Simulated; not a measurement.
## HfSiO4 (Hafnon): the gap up the ladder of methods

Aim: the gap of HfSiO4 (Hafnon) at several levels of theory on one structure, with the time that each takes.

Calculated with an electronic-structure code; density functionals, hybrids and G0W0, plane waves, PAW.

### Step 1. The structure

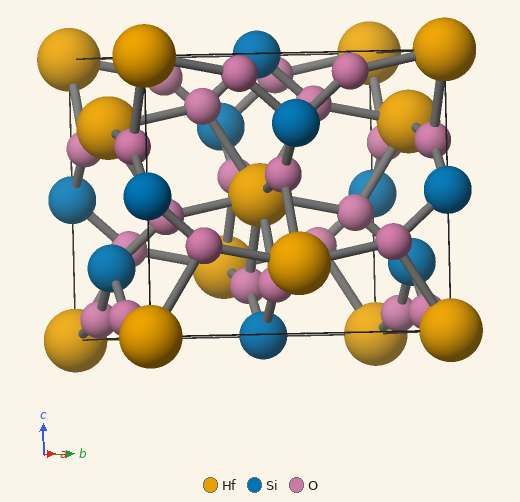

The starting structure, seen slightly off an axis (hafnium orange, silicon blue, oxygen pink). This picture shows the conventional cell, with its axes. Some periodic images of atoms are drawn too.

The cell and positions come from the Crystallography Open Database and are kept as given unless a step says otherwise. Spin-orbit coupling is left out unless a step names it.

The logs state that the PAW files were generated under PBE.

### Step 2. LDA on the 6×6×6 mesh

This step: DFT, LDA, plane waves, PAW; PAW set soft_1.

File input.yaml:

```yaml
crystal:
  lattice:
    - [-3.28625, 3.28625, 2.9816]
    - [3.28625, -3.28625, 2.9816]
    - [3.28625, 3.28625, -2.9816]
  atoms:
    - { symbol: Hf, position: [0.75, 0.25, 0.5] }
    - { symbol: Hf, position: [0.0, 0.0, 0.0] }
    - { symbol: Si, position: [0.25, 0.75, 0.5] }
    - { symbol: Si, position: [0.5, 0.5, 0.0] }
    - { symbol: O, position: [0.1353, 0.3198, 0.8155] }
    - { symbol: O, position: [0.0698, 0.7543, 0.6845] }
    - { symbol: O, position: [0.5043, 0.3198, 0.1845] }
    - { symbol: O, position: [0.0698, 0.3853, 0.3155] }
    - { symbol: O, position: [0.6147, 0.9302, 0.6845] }
    - { symbol: O, position: [0.6802, 0.8647, 0.1845] }
    - { symbol: O, position: [0.2457, 0.9302, 0.3155] }
    - { symbol: O, position: [0.6802, 0.4957, 0.8155] }
kpoints:
  mp_grid: { grid: [6, 6, 6] }
  band_path:
    path:
      - [0.0, 0.0, 0.0]
      - [0.0, 0.0, 0.5]
      - [-0.5, 0.5, 0.5]
      - [0.4557963, 0.4557963, -0.4557963]
      - [-0.4557963, 0.5442037, 0.4557963]
      - [0.25, 0.25, 0.25]
      - [0.0, 0.5, 0.0]
      - [0.04557963, 0.04557963, -0.04557963]
      - [0.2, 0.3, 0.2]
      - [0.1666666667, 0.1666666667, 0.1666666667]
    npoints: 1
hamiltonian:
  xc: lda
  pseudopotentials: { kind: paw, paw: { folder: soft_1 }, xc_functional: pbe }
scf:
  occupations: { method: fixed }
  n_extra_bands: 8
output:
  eigenvalues: true
  forces: true
  stress: true
```

Command:

```
dft run input.yaml --threads 4 --pin off --max-ram 138240MiB --backend cuda --events-out ev --progress --plain --runs-dir out --devices 1 --max-vram 26GiB
```

Numbers of over 12 decimals in the logs are rounded to 6 here.

Log:

```text
scf.n_extra_bands = 8 over 54 filled bands (N_el = 108.0): the run solves 62 bands
GPUs: using 1 of 1 available (devices: 1).
Engine: dft, x86_64-unknown-linux-gnu
Pseudopotentials: kind: paw
Pseudopotential: Hf, paw, valence charge 26, recommended cutoff 420 eV (normal), soft_1/Hf.paw
Pseudopotential: Si, paw, valence charge 4, recommended cutoff 420 eV (normal), soft_1/Si.paw
Pseudopotential: O, paw, valence charge 6, recommended cutoff 420 eV (normal), soft_1/O.paw
Functional definition: SPW92
  exchange = slater_x
  correlation = pw_c
device memory: the entry about to start is reckoned to put 3.4 GiB on a device that reports 55.8 GiB free (of which the cap on the GPU budget leaves the run 26.0 GiB)
GPU FFT provider: cuFFT
GPU libraries: cuBLAS 13.8.2, cuFFT 12.4.0, cuSOLVER 12.3.4
Crystal: 12 atoms, lattice volume = 128.798 Å³
Basis set: ecut = 420 eV, 2513 PW (Γ)
Bands: 62, of which v1, the nominal top of the filled ones, is band 54 counted from 1 (53 counted from 0)
Symmetry: 16 space group operations
Space group: I41/amd (ITA 141), of the structure as read, at distance tolerance 5.1e-5 Å
k-points: 30 of 216
Non-local potential: Hf, projectors of the file, l = 0: 3, l = 1: 2, l = 2: 2, l = 3: 3
Non-local potential: Si, projectors of the file, l = 0: 2, l = 1: 2, l = 2: 1
Non-local potential: O, projectors of the file, l = 0: 2, l = 1: 2, l = 2: 1
PAW form: soft (Blöchl's): semilocal exchange-correlation on the pseudo side does not see the compensation charge
PAW frozen core: Hf, regenerated for the run's functional, and the local potential with it (the file was generated under x = pbe(κ = 0.804, μ = 0.219515), c = pbe(β = 0.066725))
PAW frozen core: Si, regenerated for the run's functional, and the local potential with it (the file was generated under x = pbe(κ = 0.804, μ = 0.219515), c = pbe(β = 0.066725))
PAW frozen core: O, regenerated for the run's functional, and the local potential with it (the file was generated under x = pbe(κ = 0.804, μ = 0.219515), c = pbe(β = 0.066725))
PAW one-centre angular grid: Hf, 590 points (default); XC on 64 Gauss nodes
PAW one-centre angular grid: Si, 110 points (default); XC on 64 Gauss nodes
PAW one-centre angular grid: O, 110 points (default); XC on 64 Gauss nodes
Initial density: superposition of atomic densities (chi_scale 0.1, normalization cell, long waves kept (reshape's long-wave potential 0.03 eV rms))
Initial wavefunctions: pseudopotential atomic-orbital guess
GPU buffer pool allocated for 64000 grid points (all kernels)
GPU transforms: local potential and band sums: pruned to the plane-wave sphere, on 40×40×40
Functional: x = slater, c = lda
SCF iter   1: F=—  HF=-36641.925395 eV  |F-HF|=—  |Δ(HF+E_count)|=         —  Δρ=1.12e-1  dr2=2.50e1  ethr=3.10e-3  ⟨swp⟩=5.0  Hψ=6487  notcnv=0  defer=160
preconditioner: auto → Resta (q_TF=auto, 2.649 Å⁻¹)  ε∞=5.6  [insulator: Δε(μ)=3.119 eV  Ē_g=14.712 eV  n_scr=42 (ndim 8)  ℏωp=31.4 eV  f_vac=0.000  ε∞_Penn≈5.6]
SCF iter   2: F=—  HF=-36635.600308 eV  |F-HF|=—  |Δ(HF+E_count)|=    6.33e0  Δρ=5.06e-2  dr2=4.69e0  ethr=3.10e-3  ⟨swp⟩=3.0  Hψ=4049  notcnv=0  defer=154
SCF iter   3: F=—  HF=-36634.084832 eV  |F-HF|=—  |Δ(HF+E_count)|=    1.52e0  Δρ=2.68e-2  dr2=9.37e-1  ethr=3.10e-3  ⟨swp⟩=2.8  Hψ=3322  notcnv=0  defer=159
SCF iter   4: F=—  HF=-36633.644681 eV  |F-HF|=—  |Δ(HF+E_count)|=   4.40e-1  Δρ=1.04e-2  dr2=9.70e-2  ethr=8.68e-4  ⟨swp⟩=3.0  Hψ=3962  notcnv=0  defer=165
SCF iter   5: F=—  HF=-36633.676143 eV  |F-HF|=—  |Δ(HF+E_count)|=   3.15e-2  Δρ=5.72e-3  dr2=3.63e-2  ethr=8.98e-5  ⟨swp⟩=2.9  Hψ=3514  notcnv=0  defer=180
SCF iter   6: F=—  HF=-36633.667070 eV  |F-HF|=—  |Δ(HF+E_count)|=   9.07e-3  Δρ=9.94e-4  dr2=1.42e-3  ethr=3.36e-5  ⟨swp⟩=2.0  Hψ=3234  notcnv=0  defer=180
SCF iter   7: F=—  HF=-36633.666639 eV  |F-HF|=—  |Δ(HF+E_count)|=   4.31e-4  Δρ=5.32e-4  dr2=3.68e-4  ethr=1.32e-6  ⟨swp⟩=2.0  Hψ=3480  notcnv=0  defer=180
SCF iter   8: F=—  HF=-36633.666796 eV  |F-HF|=—  |Δ(HF+E_count)|=   1.57e-4  Δρ=8.11e-5  dr2=1.09e-5  ethr=3.41e-7  ⟨swp⟩=2.6  Hψ=2979  notcnv=0  defer=119
SCF iter   9: F=—  HF=-36633.667046 eV  |F-HF|=—  |Δ(HF+E_count)|=   2.50e-4  Δρ=3.48e-5  dr2=1.51e-6  ethr=1.01e-8  ⟨swp⟩=2.0  Hψ=3469  notcnv=0  defer=75
SCF iter  10: F=-36633.667046 eV  HF=-36633.667046 eV  |F-HF|=6.23e-9  |Δ(HF+E_count)|=   4.16e-7  Δρ=3.61e-6  dr2=1.77e-8  ethr=9.26e-11  ⟨swp⟩=11.7  Hψ=11164  notcnv=0
SCF 1 converged in 10 iterations: F = -36633.667046 eV  dr2 = 1.77e-8
[...]
device memory: the entry about to start is reckoned to put 4.1 GiB on a device that reports 55.5 GiB free (of which the cap on the GPU budget leaves the run 26.0 GiB)
NSCF: frozen V_eff on 10 k-points
SCF converged after 10 iterations
Free energy (F): -36633.667046 eV
Harris-Foulkes:  -36633.667046 eV  (|F-HF|=6.23e-9)
Internal energy: -36633.667046 eV  (E = F + TS)
E sigma→0 (E₀):  -36633.667046 eV
Fermi energy:    9.075021 eV
--- Per-component energies (eV) ---
  E_band       = -310.406245
  E_kinetic    = 2253.268742
  E_local      = -18459.474694  (includes V_loc(G=0)·N_el)
  E_nonlocal   = 638.680069
  E_hartree    = 8547.370558
  E_xc         = -1205.770776
  E_vxc        = -1332.788990  (∫ρ·V_xc dr)
  E_paw        = -17102.194238  (= ΣΔE_a)
  E_vpaw       = -504.825767  (= ΣTr[D̂ρ^β])
  E_aug_tail   = 0.006735  (compensation charges beyond the density's cutoff)
  E_ewald      = -11311.411650
  E_core_change = 5.858209  (= ΣΔE_core)
  E_smearing   = -0.000000  (= −TS)
  E_closure    = -0.000000  (closes the sum)
  Σ components = -36633.667046   (vs F -36633.667046, Δ=0.00e0)
--- Forces (eV/Å), atoms counted from 1 ---
  atom   1  Hf     0.00000000     0.00000000     0.00000000
  atom   2  Hf    -0.00000000     0.00000000    -0.00000000
  atom   3  Si    -0.00000000     0.00000000    -0.00000000
  atom   4  Si     0.00000000    -0.00000000     0.00000000
  atom   5  O     -0.00000000    -0.19593921    -0.28040842
  atom   6  O      0.19593921    -0.00000000    -0.28040842
  atom   7  O     -0.00000000     0.19593921    -0.28040842
  atom   8  O     -0.19593921    -0.00000000    -0.28040842
  atom   9  O      0.00000000     0.19593921     0.28040842
  atom  10  O      0.19593921    -0.00000000     0.28040842
  atom  11  O      0.00000000    -0.19593921     0.28040842
  atom  12  O     -0.19593921     0.00000000     0.28040842
  max |Σ_I F_I| component: 5.55e-17 eV/Å
--- Stress (GPa, compression-positive) ---
       -4.661867       0.000000       0.000000
        0.000000      -4.661867      -0.000000
        0.000000       0.000000      -4.967327
  P = ⅓ Tr σ = -4.7637 GPa (-47.637 kbar)
--- Band table (eV; the first three rows and the last of 30) ---
  k-point 0: bands = [... 50 lower, 8.4996, 8.4996, 8.5223, 9.0750, 14.7470, 15.0252, 15.1474, 15.2305, ... 4 higher]
  k-point 1: bands = [... 50 lower, 8.2890, 8.3806, 8.5348, 8.9561, 14.6404, 14.7832, 15.1366, 15.2041, ... 4 higher]
  k-point 2: bands = [... 50 lower, 8.1979, 8.3022, 8.4697, 8.6784, 14.4556, 14.4605, 15.2072, 15.2565, ... 4 higher]
  k-point 29: bands = [... 50 lower, 7.9781, 7.9781, 8.1914, 8.1914, 15.2289, 15.2289, 15.6500, 15.6500, ... 4 higher]
```

Wall time 8.6 s (1 × NVIDIA H100 80GB HBM3 (shared by 3 runs) with 4 threads of AMD EPYC 7R13 (Zen 3), shared host); peak memory 0.92 GiB; 5.4 s of CPU time.

This step gave:

```
pressure             : -4.764 GPa
gap                  : 5.267 eV
valence top at       : k = (0.046, 0.046, -0.046)
conduction bottom at : k = (0.200, 0.300, 0.200)
least direct gap     : 5.640 eV
```

Over mesh and listed points the gap is 5.267 eV, from k = (0.046, 0.046, -0.046) to k = (0.200, 0.300, 0.200). The least direct gap found is 5.640 eV, at k = (0.167, 0.167, 0.167). On the 6×6×6 mesh alone the same run gives 5.280 eV, so that mesh misses an edge of LDA: 5.280 − 5.267 = +0.013 eV. The pressure in this cell is -5 GPa; the cell is kept.

### Step 3. PBE on the 6×6×6 mesh

Levels along a band path and on the mesh show where this functional puts the band edges.

This step: DFT, PBE, plane waves, PAW; PAW set soft_1.

input.yaml: that of step 2 with these lines changed.

```diff
@@ -22,18 +22,11 @@
     path:
-      - [0.0, 0.0, 0.0]
-      - [0.0, 0.0, 0.5]
-      - [-0.5, 0.5, 0.5]
-      - [0.4557963, 0.4557963, -0.4557963]
-      - [-0.4557963, 0.5442037, 0.4557963]
-      - [0.25, 0.25, 0.25]
-      - [0.0, 0.5, 0.0]
-      - [0.04557963, 0.04557963, -0.04557963]
-      - [0.2, 0.3, 0.2]
-      - [0.1666666667, 0.1666666667, 0.1666666667]
-    npoints: 1
+      - [[0.0, 0.0, 0.0], [0.0, 0.0, 0.5], [-0.5, 0.5, 0.5], [0.0, 0.0, 0.0], [0.4557963, 0.4557963, -0.4557963]]
+      - [[-0.4557963, 0.5442037, 0.4557963], [-0.5, 0.5, 0.5]]
+      - [[0.0, 0.0, 0.5], [0.25, 0.25, 0.25], [0.0, 0.5, 0.0], [0.0, 0.0, 0.0]]
+    npoints: 10
 hamiltonian:
-  xc: lda
-  pseudopotentials: { kind: paw, paw: { folder: soft_1 }, xc_functional: pbe }
+  xc: pbe
+  pseudopotentials: { kind: paw, paw: { folder: soft_1 } }
 scf:
-  occupations: { method: fixed }
+  occupations: { method: fermi_dirac, width: 0.02 }
   n_extra_bands: 8
@@ -43 +36,5 @@
   stress: true
+  write_density: true
+  write_potential: true
+  elf: true
+  volumetric_format: npy
```

Log:

```text
[...]
GPUs: using 1 of 1 available (devices: 1).
[...]
GPU FFT provider: cuFFT
GPU libraries: cuBLAS 13.8.2, cuFFT 12.4.0, cuSOLVER 12.3.4
Crystal: 12 atoms, lattice volume = 128.798 Å³
Basis set: ecut = 420 eV, 2513 PW (Γ), exchange–correlation on 80×80×80 points (8 copies of the dense FFT grid, shifted against one another)
Bands: 62, of which v1, the nominal top of the filled ones, is band 54 counted from 1 (53 counted from 0)
Symmetry: 16 space group operations
[...]
k-points: 30 of 216
[...]
GPU buffer pool allocated for 64000 grid points (all kernels)
[...]
SCF iter   1: F=—  HF=-37280.945687 eV  |F-HF|=—  |Δ(HF+E_count)|=         —  Δρ=1.11e-1  dr2=2.33e1  ethr=3.10e-3  ⟨swp⟩=6.0  Hψ=7428  notcnv=0
[...]
atom   7  O     -0.00000000     0.27727298    -0.19913121
  atom   8  O     -0.27727298    -0.00000000    -0.19913121
  atom   9  O      0.00000000     0.27727298     0.19913121
  atom  10  O      0.27727298    -0.00000000     0.19913121
  atom  11  O      0.00000000    -0.27727298     0.19913121
  atom  12  O     -0.27727298     0.00000000     0.19913121
  max |Σ_I F_I| component: 5.65e-17 eV/Å
--- Stress (GPa, compression-positive) ---
        7.341788       0.000000       0.000000
        0.000000       7.341788      -0.000000
        0.000000      -0.000000       8.140630
  P = ⅓ Tr σ = 7.6081 GPa (76.081 kbar)
--- Band table (eV; the first three rows and the last of 30) ---
  k-point 0: bands = [... 50 lower, 8.8815, 8.8815, 8.8968, 9.4424, 15.2888, 15.5598, 15.7007, 15.7423, ... 4 higher]
  k-point 1: bands = [... 50 lower, 8.6705, 8.7622, 8.9119, 9.3267, 15.1863, 15.3293, 15.6575, 15.7204, ... 4 higher]
  k-point 2: bands = [... 50 lower, 8.5878, 8.6856, 8.8505, 9.0562, 15.0131, 15.0142, 15.7256, 15.7801, ... 4 higher]
  k-point 29: bands = [... 50 lower, 8.3619, 8.3619, 8.5819, 8.5819, 15.7489, 15.7489, 16.1382, 16.1382, ... 4 higher]
[key lines of the parts left out:]
SCF converged after 10 iterations
Free energy (F): -37273.374834 eV
Fermi energy:    12.151912 eV
```

It took 8.8 s on 1 × NVIDIA H100 80GB HBM3 (shared by 3 runs) with 4 threads; peak memory 1 GiB; 7.6 s of CPU time.

This step gave:

```
pressure             : 7.608 GPa
filled bands         : 54
gap                  : 5.453 eV
valence top at       : k = (0.046, 0.046, -0.046)
conduction bottom at : k = (0.200, 0.300, 0.200)
least direct gap     : 5.818 eV
```

Over mesh and path the gap is 5.453 eV, from k = (0.046, 0.046, -0.046) to k = (0.200, 0.300, 0.200). The least direct gap found is 5.818 eV, at k = (0.167, 0.167, 0.167). On the 6×6×6 mesh alone the same run gives 5.467 eV, so that mesh misses an edge of PBE: 5.467 − 5.453 = +0.014 eV. The pressure in this cell is 8 GPa; the cell is kept. PBE against LDA: 5.453 − 5.267 = +0.186 eV, with the same mesh, files and cutoff, and both edges at the same k points.

### Step 4. PBE+SOC on the 6×6×6 mesh

This run has two-component orbitals with spin-orbit coupling.

This step: DFT, PBE with spin-orbit coupling, plane waves, PAW; PAW set soft_1.

input.yaml, the sections that differ from step 3:

```yaml
kpoints:
  mp_grid: { grid: [6, 6, 6] }
  band_path:
    path:
      - [0.0, 0.0, 0.0]
      - [0.0, 0.0, 0.5]
      - [-0.5, 0.5, 0.5]
      - [0.4557963, 0.4557963, -0.4557963]
      - [-0.4557963, 0.5442037, 0.4557963]
      - [0.25, 0.25, 0.25]
      - [0.0, 0.5, 0.0]
      - [0.04557963, 0.04557963, -0.04557963]
      - [0.2, 0.3, 0.2]
      - [0.1666666667, 0.1666666667, 0.1666666667]
    npoints: 1
hamiltonian:
  xc: pbe
  pseudopotentials: { kind: paw_fr, paw: { folder: soft_1 } }
scf:
  occupations: { method: fixed }
  n_extra_bands: 16
magnetization:
  noncollinear: true
  spin_orbit: true
# crystal, output: as in step 3
```

Log:

```text
[...]
GPUs: using 1 of 1 available (devices: 1).
[...]
non-collinear run that drives no moment, with spin-orbit: no starting moment large enough to seed its density (crystal.atoms[].spin), no starting occupations that ask for one, no magnetisation constraint and no magnetic field, so the semilocal B_xc is pinned to zero
[...]
k-point 1: bands = [... 104 lower, 8.9121, 8.9121, 9.3220, 9.3220, 15.1636, 15.1636, 15.2896, 15.2896, ... 12 higher]
  k-point 2: bands = [... 104 lower, 8.8473, 8.8473, 9.0518, 9.0518, 14.9700, 14.9700, 15.0222, 15.0222, ... 12 higher]
  k-point 29: bands = [... 104 lower, 8.5871, 8.5871, 8.5871, 8.5871, 15.6614, 15.6614, 15.6614, 15.6614, ... 12 higher]
[key lines of the parts left out:]
SCF converged after 10 iterations
Magnetization: |M| = 0.0000 μB,  M = (+0.0000, +0.0000, +0.0000) μB
Free energy (F): -37310.648012 eV
Fermi energy:    9.437502 eV
P = ⅓ Tr σ = 7.4811 GPa (74.811 kbar)
```

The job ended after 16 s (1 × NVIDIA H100 80GB HBM3 (shared by 3 runs) with 4 threads; peak memory 1.4 GiB).

This step gave:

```
pressure             : 7.481 GPa
gap                  : 5.447 eV
valence top at       : k = (0.046, 0.046, -0.046)
conduction bottom at : k = (0.200, 0.300, 0.200)
least direct gap     : 5.811 eV
```

Over mesh and listed points the gap is 5.447 eV, from k = (0.046, 0.046, -0.046) to k = (0.200, 0.300, 0.200). The least direct gap found is 5.811 eV, at k = (0.167, 0.167, 0.167). On the 6×6×6 mesh alone the same run gives 5.451 eV, so that mesh misses an edge of PBE+SOC: 5.451 − 5.447 = +0.004 eV. The pressure in this cell is 7 GPa; the cell is kept. PBE+SOC against PBE: 5.447 − 5.453 = −0.006 eV, with the same mesh, set of files (read in its fully relativistic form for the spin-orbit run) and cutoff, and both edges at the same k points. The spin-orbit run sees mesh and listed points alone, so its gap is an upper bound: the coupling can move an edge off these points, and the change over the zone, its sign included where it is small, is not known.

### Step 5. r2SCAN on the 6×6×6 mesh

r2SCAN is a meta-GGA: it depends on the kinetic-energy density as well as on the density and its gradient.

This step: DFT, r2SCAN, plane waves, PAW; PAW set soft_1.

input.yaml: that of step 4 with these lines changed.

```diff
@@ -34,10 +34,7 @@
 hamiltonian:
-  xc: pbe
-  pseudopotentials: { kind: paw_fr, paw: { folder: soft_1 } }
+  xc: r2scan
+  pseudopotentials: { kind: paw, paw: { folder: soft_1 } }
 scf:
   occupations: { method: fixed }
-  n_extra_bands: 16
-magnetization:
-  noncollinear: true
-  spin_orbit: true
+  n_extra_bands: 8
 output:
@@ -46,5 +43 @@
   stress: true
-  write_density: true
-  write_potential: true
-  elf: true
-  volumetric_format: npy
```

Log:

```text
[...]
GPUs: using 1 of 1 available (devices: 1).
[...]
GPU FFT provider: cuFFT
GPU libraries: cuBLAS 13.8.2, cuFFT 12.4.0, cuSOLVER 12.3.4
Crystal: 12 atoms, lattice volume = 128.798 Å³
Basis set: ecut = 500 eV, 3231 PW (Γ), exchange–correlation on 180×180×180 points (64 copies of the dense FFT grid, shifted against one another)
[...]
k-point 0: bands = [... 50 lower, 8.4458, 8.4474, 8.4474, 9.0112, 15.4059, 15.6819, 15.8804, 15.8804, ... 4 higher]
  k-point 1: bands = [... 50 lower, 8.2283, 8.3320, 8.4673, 8.8942, 15.3098, 15.4633, 15.8172, 15.8635, ... 4 higher]
  k-point 2: bands = [... 50 lower, 8.1519, 8.2510, 8.4059, 8.6184, 15.1482, 15.1560, 15.8867, 15.9332, ... 4 higher]
  k-point 29: bands = [... 50 lower, 7.9101, 7.9101, 8.1400, 8.1400, 15.8634, 15.8634, 16.3352, 16.3352, ... 4 higher]
[key lines of the parts left out:]
SCF converged after 10 iterations
Free energy (F): -37314.988758 eV
Fermi energy:    9.011200 eV
P = ⅓ Tr σ = 1.2010 GPa (12.010 kbar)
```

Wall time 7.1 s (1 × NVIDIA H100 80GB HBM3 (shared by 3 runs) with 4 threads); peak memory 1.2 GiB; 6.8 s of CPU time.

Numbers from this step:

* pressure: 1.201 GPa
* gap: 6.022 eV
* valence top at: k = (0.046, 0.046, -0.046)
* conduction bottom at: k = (0.200, 0.300, 0.200)
* least direct gap: 6.391 eV

Over mesh and listed points the gap is 6.022 eV, from k = (0.046, 0.046, -0.046) to k = (0.200, 0.300, 0.200). The least direct gap found is 6.391 eV, at k = (0.167, 0.167, 0.167). On the 6×6×6 mesh alone the same run gives 6.036 eV, so that mesh misses an edge of r2SCAN: 6.036 − 6.022 = +0.014 eV. r2SCAN against PBE: 6.022 − 5.453 = +0.569 eV. The runs also differ in plane-wave cutoff (420 eV and 500 eV), so how much of this comes from the functional alone is not known.

(Continued in part 2 of 3.)

[Paths, hosts, dates, memory and timing lines, banners, echoed tables and standing remarks are left out of the program output.]

[Logs are printed without paths, hosts, clocks, repeated set-up lines and the standing remarks that a program may print on its own settings, such as how far it seeks lower states.]

[Runs of the session that timed out or met a known fault of the program may be left out.]

[Cells called generated may have been cut or substituted from an entry of the Crystallography Open Database or the Materials Project.]

[Hosts, paths, dates, database ids (printed as entryN), source tags and the programs' standing remarks are cut or masked in the printed files.]

[Where an RPA ε∞ is given, it is that of the G0W0 mesh and is not shown converged in it. Names of k-points follow the symmetry that the program found, which can be lower than the space group named. Band edges on a path are those of the sampled points; other points can move an edge, and change direct to indirect where valleys lie close.]

[Hybrid gaps are those of their k-mesh and are not shown converged in it.]
